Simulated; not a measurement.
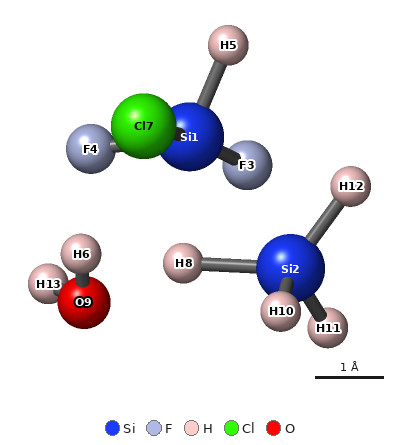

**Figure 1.** The structure as given in the input (ball-and-stick view, seen at a tilt; atoms are numbered from 1 in the order of the input).

**Si2H7ClOF2: geometry relaxation (part 1 of 4)**

The run: geometry relaxation of Si2H7ClOF2. Method and program: RKS PBE0-D4/def2-TZVP.

The geometry is a transition state displaced along its imaginary mode. The reaction was set up to form Si1–Cl7, H6–O9 and Si2–H8 and to break Si1–Si2, H6–Cl7 and H8–O9 (atoms counted from 1 in the order of the input); sticks are drawn by distance alone. Figures and captions count atoms from 1; the log counts them from 0 in places.

Input file:
```yaml
crystal:
  periodic: [false, false, false]
  atoms:
    - {symbol: Si, position_ang: [-0.502122, 1.085823, -0.541958]}
    - {symbol: Si, position_ang: [0.891560, -1.063440, -0.813186]}
    - {symbol: F, position_ang: [-1.243444, 0.297600, -1.782715]}
    - {symbol: F, position_ang: [-1.775904, 1.219310, 0.403276]}
    - {symbol: H, position_ang: [-0.077985, 2.244500, -1.340231]}
    - {symbol: H, position_ang: [0.050486, 0.048925, 2.075214]}
    - {symbol: Cl, position_ang: [0.973255, 1.669673, 1.003599]}
    - {symbol: H, position_ang: [-0.127646, -0.606370, 0.339798]}
    - {symbol: O, position_ang: [-0.475589, -0.721308, 1.941834]}
    - {symbol: H, position_ang: [1.938724, -1.469842, 0.136665]}
    - {symbol: H, position_ang: [0.239205, -2.173700, -1.529006]}
    - {symbol: H, position_ang: [1.498532, -0.117871, -1.816677]}
    - {symbol: H, position_ang: [-1.389073, -0.413401, 1.923386]}
basis:
  gaussian: {orbitals: def2-TZVP}
hamiltonian: {xc: pbe0, dispersion: d4}
relax: {f_tol: 0.005, max_steps: 200}
```

Hardware: 4 CPU threads and a GPU, shared host.

Launch command:
```bash
dft run in.yaml --threads 4 --pin off --events-out ev --progress --plain --max-ram 66560MiB --backend cuda --devices 0, --max-vram 37GiB
```

What the program printed:
```
Functional definition: PBE0
  name "PBE0"
  cite "Adamo & Barone, J. Chem. Phys. 110, 6158 (1999) doi:10.1063/1.478522"
  cite "Perdew, Burke & Ernzerhof, Phys. Rev. Lett. 77, 3865 (1996) doi:10.1103/PhysRevLett.77.3865"
  parent pbe
  parameter a = 0.25
  parameter kappa = 0.804
  parameter beta = 0.06672455060314922
  exchange = (1 - a)*pbe_x(kappa = kappa, mu = beta*pi^2/3) + a*exact_x
  correlation = pbe_c(beta = beta)
1575 factors; their error is unknown
mean field evaluation 1: about -35855.5622 eV, gradient 6.3e1 eV
mean field evaluation 2: about -35845.1058 eV, gradient 1.0e2 eV
mean field evaluation 4: about -35861.3188 eV, gradient 4.2e0 eV
mean field evaluation 8: about -35861.3494 eV, gradient 7.2e-2 eV
mean field evaluation 16: about -35861.4741 eV, gradient 2.3e-4 eV
mean field -35861.47411172 eV, -1317.8848658256 hartree, gradient 3.3e-5 eV, S^2 0.000000; 0 other end points of the search recorded, 0 dependent functions left out
the calculation of the forces begins
reference -35861.47414606 eV, -1317.8848670876 hartree; 39, 39 occupied and 207, 207 virtual orbitals, 1575 factors
relax step   1: F+E_penalty+E_count = -35861.77078173 eV  Δ(F+E_penalty+E_count) = +0.000e0 eV  max|allowed force component| = 1.625e0 eV/Å  Δτ_max = 0.0000 Å  (28 SCF iters, accepted)
these checks for a lower state are left out or cut short: starts, cluster_reference, orbital_swaps, neighbouring_geometries, increment
1575 factors; their error is unknown
mean field -35861.75653478 eV, -1317.8952446816 hartree, gradient 1.5e-5 eV, S^2 0.000000; 0 other end points of the search recorded, 0 dependent functions left out
the calculation of the forces begins
reference -35861.75657009 eV, -1317.8952459793 hartree; 39, 39 occupied and 207, 207 virtual orbitals, 1575 factors
relax step   2: F+E_penalty+E_count = -35862.04917732 eV  Δ(F+E_penalty+E_count) = -2.784e-1 eV  max|allowed force component| = 1.094e0 eV/Å  Δτ_max = 0.1925 Å  (36 SCF iters, accepted)
[... from here on the SCF iterations and repeated set-up lines of each step are left out, up to the last step ...]
relax step   3: F+E_penalty+E_count = -35862.29999501 eV  Δ(F+E_penalty+E_count) = -2.508e-1 eV  max|allowed force component| = 9.798e-1 eV/Å  Δτ_max = 0.1921 Å  (30 SCF iters, accepted)
relax step   4: F+E_penalty+E_count = -35862.47775156 eV  Δ(F+E_penalty+E_count) = -1.778e-1 eV  max|allowed force component| = 9.144e-1 eV/Å  Δτ_max = 0.1923 Å  (30 SCF iters, accepted)
relax step   5: F+E_penalty+E_count = -35862.67091633 eV  Δ(F+E_penalty+E_count) = -1.932e-1 eV  max|allowed force component| = 1.280e0 eV/Å  Δτ_max = 0.1998 Å  (31 SCF iters, accepted)
relax step   6: F+E_penalty+E_count = -35862.87670650 eV  Δ(F+E_penalty+E_count) = -2.058e-1 eV  max|allowed force component| = 1.774e0 eV/Å  Δτ_max = 0.1948 Å  (30 SCF iters, accepted)
relax step   7: F+E_penalty+E_count = -35863.10744296 eV  Δ(F+E_penalty+E_count) = -2.307e-1 eV  max|allowed force component| = 1.797e0 eV/Å  Δτ_max = 0.1948 Å  (31 SCF iters, accepted)
relax step   8: F+E_penalty+E_count = -35863.36397475 eV  Δ(F+E_penalty+E_count) = -2.565e-1 eV  max|allowed force component| = 1.029e0 eV/Å  Δτ_max = 0.1949 Å  (31 SCF iters, accepted)
relax step   9: F+E_penalty+E_count = -35863.50439775 eV  Δ(F+E_penalty+E_count) = -1.404e-1 eV  max|allowed force component| = 8.841e-1 eV/Å  Δτ_max = 0.1994 Å  (29 SCF iters, accepted)
relax step  10: F+E_penalty+E_count = -35863.59583057 eV  Δ(F+E_penalty+E_count) = -9.143e-2 eV  max|allowed force component| = 3.228e-1 eV/Å  Δτ_max = 0.1991 Å  (30 SCF iters, accepted)
relax step  11: F+E_penalty+E_count = -35863.61592547 eV  Δ(F+E_penalty+E_count) = -2.009e-2 eV  max|allowed force component| = 4.087e-1 eV/Å  Δτ_max = 0.1694 Å  (30 SCF iters, accepted)
relax step  12: F+E_penalty+E_count = -35863.62780374 eV  Δ(F+E_penalty+E_count) = -1.188e-2 eV  max|allowed force component| = 2.433e-1 eV/Å  Δτ_max = 0.1903 Å  (30 SCF iters, accepted)
relax step  13: F+E_penalty+E_count = -35863.62868759 eV  Δ(F+E_penalty+E_count) = -8.838e-4 eV  max|allowed force component| = 5.484e-1 eV/Å  Δτ_max = 0.1320 Å  (30 SCF iters, accepted)
relax step  14: F+E_penalty+E_count = -35863.63473386 eV  Δ(F+E_penalty+E_count) = -6.046e-3 eV  max|allowed force component| = 1.625e-1 eV/Å  Δτ_max = 0.0923 Å  (30 SCF iters, accepted)
relax step  15: F+E_penalty+E_count = -35863.63644718 eV  Δ(F+E_penalty+E_count) = -1.713e-3 eV  max|allowed force component| = 4.416e-2 eV/Å  Δτ_max = 0.0423 Å  (30 SCF iters, accepted)
relax step  16: F+E_penalty+E_count = -35863.63770623 eV  Δ(F+E_penalty+E_count) = -1.259e-3 eV  max|allowed force component| = 5.114e-2 eV/Å  Δτ_max = 0.0471 Å  (30 SCF iters, accepted)
relax step  17: F+E_penalty+E_count = -35863.63837972 eV  Δ(F+E_penalty+E_count) = -6.735e-4 eV  max|allowed force component| = 7.965e-2 eV/Å  Δτ_max = 0.0449 Å  (30 SCF iters, accepted)
relax step  18: F+E_penalty+E_count = -35863.63883926 eV  Δ(F+E_penalty+E_count) = -4.595e-4 eV  max|allowed force component| = 9.970e-2 eV/Å  Δτ_max = 0.0311 Å  (30 SCF iters, accepted)
relax step  19: F+E_penalty+E_count = -35863.63932130 eV  Δ(F+E_penalty+E_count) = -4.820e-4 eV  max|allowed force component| = 1.353e-1 eV/Å  Δτ_max = 0.0392 Å  (30 SCF iters, accepted)
relax step  20: F+E_penalty+E_count = -35863.63963309 eV  Δ(F+E_penalty+E_count) = -3.118e-4 eV  max|allowed force component| = 2.300e-1 eV/Å  Δτ_max = 0.0470 Å  (30 SCF iters, accepted)
relax step  21: F+E_penalty+E_count = -35863.64034148 eV  Δ(F+E_penalty+E_count) = -7.084e-4 eV  max|allowed force component| = 1.396e-1 eV/Å  Δτ_max = 0.0192 Å  (31 SCF iters, accepted)
relax step  22: F+E_penalty+E_count = -35863.64138715 eV  Δ(F+E_penalty+E_count) = -1.046e-3 eV  max|allowed force component| = 4.470e-2 eV/Å  Δτ_max = 0.0379 Å  (30 SCF iters, accepted)
relax step  23: F+E_penalty+E_count = -35863.64340352 eV  Δ(F+E_penalty+E_count) = -2.016e-3 eV  max|allowed force component| = 1.628e-1 eV/Å  Δτ_max = 0.1402 Å  (28 SCF iters, accepted)
relax step  24: F+E_penalty+E_count = -35863.64333084 eV  Δ(F+E_penalty+E_count) = +7.268e-5 eV  max|allowed force component| = 3.643e-1 eV/Å  Δτ_max = 0.0558 Å  (30 SCF iters, rejected (line search))
relax step  25: F+E_penalty+E_count = -35863.64520616 eV  Δ(F+E_penalty+E_count) = -1.803e-3 eV  max|allowed force component| = 9.009e-2 eV/Å  Δτ_max = 0.0269 Å  (31 SCF iters, accepted)
relax step  26: F+E_penalty+E_count = -35863.64619802 eV  Δ(F+E_penalty+E_count) = -9.919e-4 eV  max|allowed force component| = 3.644e-1 eV/Å  Δτ_max = 0.0925 Å  (30 SCF iters, accepted)
relax step  27: F+E_penalty+E_count = -35863.64514697 eV  Δ(F+E_penalty+E_count) = +1.051e-3 eV  max|allowed force component| = 4.989e-1 eV/Å  Δτ_max = 0.0805 Å  (30 SCF iters, rejected (line search))
relax step  28: F+E_penalty+E_count = -35863.64855778 eV  Δ(F+E_penalty+E_count) = -2.360e-3 eV  max|allowed force component| = 2.010e-1 eV/Å  Δτ_max = 0.0402 Å  (31 SCF iters, accepted)
relax step  29: F+E_penalty+E_count = -35863.65159833 eV  Δ(F+E_penalty+E_count) = -3.041e-3 eV  max|allowed force component| = 7.465e-2 eV/Å  Δτ_max = 0.0750 Å  (30 SCF iters, accepted)
relax step  30: F+E_penalty+E_count = -35863.65138356 eV  Δ(F+E_penalty+E_count) = +2.148e-4 eV  max|allowed force component| = 3.784e-1 eV/Å  Δτ_max = 0.1096 Å  (28 SCF iters, rejected (line search))
relax step  31: F+E_penalty+E_count = -35863.65289090 eV  Δ(F+E_penalty+E_count) = -1.293e-3 eV  max|allowed force component| = 2.392e-2 eV/Å  Δτ_max = 0.0401 Å  (30 SCF iters, accepted)
relax step  32: F+E_penalty+E_count = -35863.65443186 eV  Δ(F+E_penalty+E_count) = -1.541e-3 eV  max|allowed force component| = 1.820e-1 eV/Å  Δτ_max = 0.0535 Å  (30 SCF iters, accepted)
relax step  33: F+E_penalty+E_count = -35863.65461353 eV  Δ(F+E_penalty+E_count) = -1.817e-4 eV  max|allowed force component| = 3.789e-1 eV/Å  Δτ_max = 0.0823 Å  (30 SCF iters, accepted)
relax step  34: F+E_penalty+E_count = -35863.64748767 eV  Δ(F+E_penalty+E_count) = +7.126e-3 eV  max|allowed force component| = 7.233e-1 eV/Å  Δτ_max = 0.0929 Å  (30 SCF iters, rejected (line search))
relax step  35: F+E_penalty+E_count = -35863.65979368 eV  Δ(F+E_penalty+E_count) = -5.180e-3 eV  max|allowed force component| = 1.390e-1 eV/Å  Δτ_max = 0.0464 Å  (30 SCF iters, accepted)
relax step  36: F+E_penalty+E_count = -35863.66265025 eV  Δ(F+E_penalty+E_count) = -2.857e-3 eV  max|allowed force component| = 5.386e-2 eV/Å  Δτ_max = 0.0633 Å  (30 SCF iters, accepted)
relax step  37: F+E_penalty+E_count = -35863.65954385 eV  Δ(F+E_penalty+E_count) = +3.106e-3 eV  max|allowed force component| = 5.484e-1 eV/Å  Δτ_max = 0.0916 Å  (29 SCF iters, rejected (line search))
relax step  38: F+E_penalty+E_count = -35863.66395288 eV  Δ(F+E_penalty+E_count) = -1.303e-3 eV  max|allowed force component| = 8.088e-2 eV/Å  Δτ_max = 0.0458 Å  (30 SCF iters, accepted)
relax step  39: F+E_penalty+E_count = -35863.66538037 eV  Δ(F+E_penalty+E_count) = -1.427e-3 eV  max|allowed force component| = 2.402e-2 eV/Å  Δτ_max = 0.0376 Å  (30 SCF iters, accepted)
relax step  40: F+E_penalty+E_count = -35863.66542856 eV  Δ(F+E_penalty+E_count) = -4.819e-5 eV  max|allowed force component| = 2.733e-1 eV/Å  Δτ_max = 0.0684 Å  (30 SCF iters, accepted)
relax step  41: F+E_penalty+E_count = -35863.66672798 eV  Δ(F+E_penalty+E_count) = -1.299e-3 eV  max|allowed force component| = 1.101e-1 eV/Å  Δτ_max = 0.0382 Å  (30 SCF iters, accepted)
relax step  42: F+E_penalty+E_count = -35863.66729587 eV  Δ(F+E_penalty+E_count) = -5.679e-4 eV  max|allowed force component| = 9.878e-2 eV/Å  Δτ_max = 0.0437 Å  (30 SCF iters, accepted)
relax step  43: F+E_penalty+E_count = -35863.66779192 eV  Δ(F+E_penalty+E_count) = -4.961e-4 eV  max|allowed force component| = 1.598e-1 eV/Å  Δτ_max = 0.0504 Å  (30 SCF iters, accepted)
relax step  44: F+E_penalty+E_count = -35863.66825668 eV  Δ(F+E_penalty+E_count) = -4.648e-4 eV  max|allowed force component| = 1.772e-1 eV/Å  Δτ_max = 0.0526 Å  (30 SCF iters, accepted)
relax step  45: F+E_penalty+E_count = -35863.66886426 eV  Δ(F+E_penalty+E_count) = -6.076e-4 eV  max|allowed force component| = 1.374e-1 eV/Å  Δτ_max = 0.0440 Å  (30 SCF iters, accepted)
relax step  46: F+E_penalty+E_count = -35863.66952366 eV  Δ(F+E_penalty+E_count) = -6.594e-4 eV  max|allowed force component| = 1.476e-1 eV/Å  Δτ_max = 0.0819 Å  (30 SCF iters, accepted)
relax step  47: F+E_penalty+E_count = -35863.66998690 eV  Δ(F+E_penalty+E_count) = -4.632e-4 eV  max|allowed force component| = 1.754e-1 eV/Å  Δτ_max = 0.0590 Å  (30 SCF iters, accepted)
relax step  48: F+E_penalty+E_count = -35863.67056810 eV  Δ(F+E_penalty+E_count) = -5.812e-4 eV  max|allowed force component| = 1.415e-1 eV/Å  Δτ_max = 0.0432 Å  (30 SCF iters, accepted)
relax step  49: F+E_penalty+E_count = -35863.67131132 eV  Δ(F+E_penalty+E_count) = -7.432e-4 eV  max|allowed force component| = 1.181e-1 eV/Å  Δτ_max = 0.0578 Å  (30 SCF iters, accepted)
relax step  50: F+E_penalty+E_count = -35863.67201082 eV  Δ(F+E_penalty+E_count) = -6.995e-4 eV  max|allowed force component| = 1.954e-1 eV/Å  Δτ_max = 0.0992 Å  (30 SCF iters, accepted)
relax step  51: F+E_penalty+E_count = -35863.67251824 eV  Δ(F+E_penalty+E_count) = -5.074e-4 eV  max|allowed force component| = 1.917e-1 eV/Å  Δτ_max = 0.0497 Å  (30 SCF iters, accepted)
relax step  52: F+E_penalty+E_count = -35863.67321942 eV  Δ(F+E_penalty+E_count) = -7.012e-4 eV  max|allowed force component| = 1.880e-1 eV/Å  Δτ_max = 0.0644 Å  (30 SCF iters, accepted)
relax step  53: F+E_penalty+E_count = -35863.67403151 eV  Δ(F+E_penalty+E_count) = -8.121e-4 eV  max|allowed force component| = 2.091e-1 eV/Å  Δτ_max = 0.0769 Å  (30 SCF iters, accepted)
relax step  54: F+E_penalty+E_count = -35863.67505438 eV  Δ(F+E_penalty+E_count) = -1.023e-3 eV  max|allowed force component| = 1.480e-1 eV/Å  Δτ_max = 0.0539 Å  (30 SCF iters, accepted)
relax step  55: F+E_penalty+E_count = -35863.67602545 eV  Δ(F+E_penalty+E_count) = -9.711e-4 eV  max|allowed force component| = 2.138e-1 eV/Å  Δτ_max = 0.1111 Å  (30 SCF iters, accepted)
relax step  56: F+E_penalty+E_count = -35863.67717024 eV  Δ(F+E_penalty+E_count) = -1.145e-3 eV  max|allowed force component| = 1.824e-1 eV/Å  Δτ_max = 0.0634 Å  (31 SCF iters, accepted)
relax step  57: F+E_penalty+E_count = -35863.67752492 eV  Δ(F+E_penalty+E_count) = -3.547e-4 eV  max|allowed force component| = 7.256e-2 eV/Å  Δτ_max = 0.0464 Å  (30 SCF iters, accepted)
relax step  58: F+E_penalty+E_count = -35863.67934894 eV  Δ(F+E_penalty+E_count) = -1.824e-3 eV  max|allowed force component| = 1.180e-2 eV/Å  Δτ_max = 0.0633 Å  (30 SCF iters, accepted)
relax step  59: F+E_penalty+E_count = -35863.67833511 eV  Δ(F+E_penalty+E_count) = +1.014e-3 eV  max|allowed force component| = 3.243e-1 eV/Å  Δτ_max = 0.1331 Å  (31 SCF iters, rejected (line search))
relax step  60: F+E_penalty+E_count = -35863.67986485 eV  Δ(F+E_penalty+E_count) = -5.159e-4 eV  max|allowed force component| = 2.190e-2 eV/Å  Δτ_max = 0.0480 Å  (30 SCF iters, accepted)
relax step  61: F+E_penalty+E_count = -35863.67937147 eV  Δ(F+E_penalty+E_count) = +4.934e-4 eV  max|allowed force component| = 2.507e-1 eV/Å  Δτ_max = 0.0972 Å  (30 SCF iters, rejected (line search))
relax step  62: F+E_penalty+E_count = -35863.68058447 eV  Δ(F+E_penalty+E_count) = -7.196e-4 eV  max|allowed force component| = 3.488e-2 eV/Å  Δτ_max = 0.0478 Å  (30 SCF iters, accepted)
relax step  63: F+E_penalty+E_count = -35863.68075182 eV  Δ(F+E_penalty+E_count) = -1.673e-4 eV  max|allowed force component| = 1.094e-1 eV/Å  Δτ_max = 0.0494 Å  (30 SCF iters, accepted)
relax step  64: F+E_penalty+E_count = -35863.68111759 eV  Δ(F+E_penalty+E_count) = -3.658e-4 eV  max|allowed force component| = 6.846e-2 eV/Å  Δτ_max = 0.0267 Å  (31 SCF iters, accepted)
relax step  65: F+E_penalty+E_count = -35863.68135838 eV  Δ(F+E_penalty+E_count) = -2.408e-4 eV  max|allowed force component| = 1.707e-2 eV/Å  Δτ_max = 0.0301 Å  (31 SCF iters, accepted)
relax step  66: F+E_penalty+E_count = -35863.68155328 eV  Δ(F+E_penalty+E_count) = -1.949e-4 eV  max|allowed force component| = 2.760e-2 eV/Å  Δτ_max = 0.0417 Å  (30 SCF iters, accepted)
relax step  67: F+E_penalty+E_count = -35863.68164105 eV  Δ(F+E_penalty+E_count) = -8.777e-5 eV  max|allowed force component| = 2.722e-2 eV/Å  Δτ_max = 0.0134 Å  (31 SCF iters, accepted)
relax step  68: F+E_penalty+E_count = -35863.68178326 eV  Δ(F+E_penalty+E_count) = -1.422e-4 eV  max|allowed force component| = 3.679e-2 eV/Å  Δτ_max = 0.0290 Å  (30 SCF iters, accepted)
relax step  69: F+E_penalty+E_count = -35863.68186400 eV  Δ(F+E_penalty+E_count) = -8.073e-5 eV  max|allowed force component| = 5.846e-2 eV/Å  Δτ_max = 0.0240 Å  (30 SCF iters, accepted)
relax step  70: F+E_penalty+E_count = -35863.68197186 eV  Δ(F+E_penalty+E_count) = -1.079e-4 eV  max|allowed force component| = 5.219e-2 eV/Å  Δτ_max = 0.0136 Å  (31 SCF iters, accepted)
relax step  71: F+E_penalty+E_count = -35863.68205224 eV  Δ(F+E_penalty+E_count) = -8.038e-5 eV  max|allowed force component| = 1.082e-1 eV/Å  Δτ_max = 0.0566 Å  (30 SCF iters, accepted)
relax step  72: F+E_penalty+E_count = -35863.68215213 eV  Δ(F+E_penalty+E_count) = -9.989e-5 eV  max|allowed force component| = 7.650e-2 eV/Å  Δτ_max = 0.0246 Å  (31 SCF iters, accepted)
relax step  73: F+E_penalty+E_count = -35863.68219151 eV  Δ(F+E_penalty+E_count) = -3.937e-5 eV  max|allowed force component| = 3.722e-2 eV/Å  Δτ_max = 0.0279 Å  (30 SCF iters, accepted)
relax step  74: F+E_penalty+E_count = -35863.68225443 eV  Δ(F+E_penalty+E_count) = -6.292e-5 eV  max|allowed force component| = 4.989e-2 eV/Å  Δτ_max = 0.0054 Å  (32 SCF iters, accepted)
relax step  75: F+E_penalty+E_count = -35863.68248139 eV  Δ(F+E_penalty+E_count) = -2.270e-4 eV  max|allowed force component| = 5.814e-2 eV/Å  Δτ_max = 0.0240 Å  (31 SCF iters, accepted)
relax step  76: F+E_penalty+E_count = -35863.68257332 eV  Δ(F+E_penalty+E_count) = -9.193e-5 eV  max|allowed force component| = 2.612e-2 eV/Å  Δτ_max = 0.0092 Å  (31 SCF iters, accepted)
relax step  77: F+E_penalty+E_count = -35863.68267801 eV  Δ(F+E_penalty+E_count) = -1.047e-4 eV  max|allowed force component| = 2.032e-2 eV/Å  Δτ_max = 0.0194 Å  (31 SCF iters, accepted)
relax step  78: F+E_penalty+E_count = -35863.68190370 eV  Δ(F+E_penalty+E_count) = +7.743e-4 eV  max|allowed force component| = 2.098e-1 eV/Å  Δτ_max = 0.0876 Å  (30 SCF iters, rejected (line search))
relax step  79: F+E_penalty+E_count = -35863.68269671 eV  Δ(F+E_penalty+E_count) = -1.870e-5 eV  max|allowed force component| = 1.722e-2 eV/Å  Δτ_max = 0.0024 Å  (24 SCF iters, accepted)
relax step  80: F+E_penalty+E_count = -35863.68240996 eV  Δ(F+E_penalty+E_count) = +2.868e-4 eV  max|allowed force component| = 1.702e-1 eV/Å  Δτ_max = 0.0773 Å  (30 SCF iters, rejected (line search))
relax step  81: F+E_penalty+E_count = -35863.68269836 eV  Δ(F+E_penalty+E_count) = -1.646e-6 eV  max|allowed force component| = 1.058e-2 eV/Å  Δτ_max = 0.0053 Å  (32 SCF iters, accepted)
relax step  82: F+E_penalty+E_count = -35863.68289765 eV  Δ(F+E_penalty+E_count) = -1.993e-4 eV  max|allowed force component| = 2.799e-2 eV/Å  Δτ_max = 0.0393 Å  (30 SCF iters, accepted)
relax step  83: F+E_penalty+E_count = -35863.68279276 eV  Δ(F+E_penalty+E_count) = +1.049e-4 eV  max|allowed force component| = 1.078e-1 eV/Å  Δτ_max = 0.0384 Å  (30 SCF iters, rejected (line search))
relax step  84: F+E_penalty+E_count = -35863.68298923 eV  Δ(F+E_penalty+E_count) = -9.158e-5 eV  max|allowed force component| = 3.207e-2 eV/Å  Δτ_max = 0.0184 Å  (31 SCF iters, accepted)
relax step  85: F+E_penalty+E_count = -35863.68303479 eV  Δ(F+E_penalty+E_count) = -4.556e-5 eV  max|allowed force component| = 6.473e-2 eV/Å  Δτ_max = 0.0307 Å  (30 SCF iters, accepted)
relax step  86: F+E_penalty+E_count = -35863.68311897 eV  Δ(F+E_penalty+E_count) = -8.418e-5 eV  max|allowed force component| = 3.708e-2 eV/Å  Δτ_max = 0.0062 Å  (32 SCF iters, accepted)
relax step  87: F+E_penalty+E_count = -35863.68318880 eV  Δ(F+E_penalty+E_count) = -6.983e-5 eV  max|allowed force component| = 1.822e-3 eV/Å  Δτ_max = 0.0094 Å  (31 SCF iters, accepted)
relax step  88: F+E_penalty+E_count = -35863.68326294 eV  Δ(F+E_penalty+E_count) = -7.414e-5 eV  max|allowed force component| = 4.472e-3 eV/Å  Δτ_max = 0.0244 Å  (31 SCF iters, accepted)
relax step  89: F+E_penalty+E_count = -35863.67814919 eV  Δ(F+E_penalty+E_count) = +5.114e-3 eV  max|allowed force component| = 3.933e-1 eV/Å  Δτ_max = 0.1352 Å  (28 SCF iters, rejected (line search))
relax step  90: F+E_penalty+E_count = -35863.68331552 eV  Δ(F+E_penalty+E_count) = -5.258e-5 eV  max|allowed force component| = 3.900e-3 eV/Å  Δτ_max = 0.0223 Å  (31 SCF iters, accepted)
relax step  91: F+E_penalty+E_count = -35863.68327033 eV  Δ(F+E_penalty+E_count) = +4.519e-5 eV  max|allowed force component| = 4.406e-2 eV/Å  Δτ_max = 0.0559 Å  (30 SCF iters, rejected (line search))
relax step  92: F+E_penalty+E_count = -35863.68335753 eV  Δ(F+E_penalty+E_count) = -4.201e-5 eV  max|allowed force component| = 1.163e-2 eV/Å  Δτ_max = 0.0276 Å  (30 SCF iters, accepted)
relax step  93: F+E_penalty+E_count = -35863.68334069 eV  Δ(F+E_penalty+E_count) = +1.684e-5 eV  max|allowed force component| = 3.430e-2 eV/Å  Δτ_max = 0.0224 Å  (31 SCF iters, rejected (line search))
relax step  94: F+E_penalty+E_count = -35863.68338001 eV  Δ(F+E_penalty+E_count) = -2.248e-5 eV  max|allowed force component| = 6.190e-3 eV/Å  Δτ_max = 0.0111 Å  (31 SCF iters, accepted)
relax step  95: F+E_penalty+E_count = -35863.68340140 eV  Δ(F+E_penalty+E_count) = -2.139e-5 eV  max|allowed force component| = 1.441e-2 eV/Å  Δτ_max = 0.0229 Å  (31 SCF iters, accepted)
relax step  96: F+E_penalty+E_count = -35863.68340472 eV  Δ(F+E_penalty+E_count) = -3.324e-6 eV  max|allowed force component| = 1.681e-2 eV/Å  Δτ_max = 0.0104 Å  (31 SCF iters, accepted)
```

Timing: the PBE0-D4/def2-TZVP run behind this (13 atoms in its input) took 1.7 min on one NVIDIA H100 GPU, with 4 threads of AMD EPYC 7R13. The machine and GPU were shared, and the program was a development build.
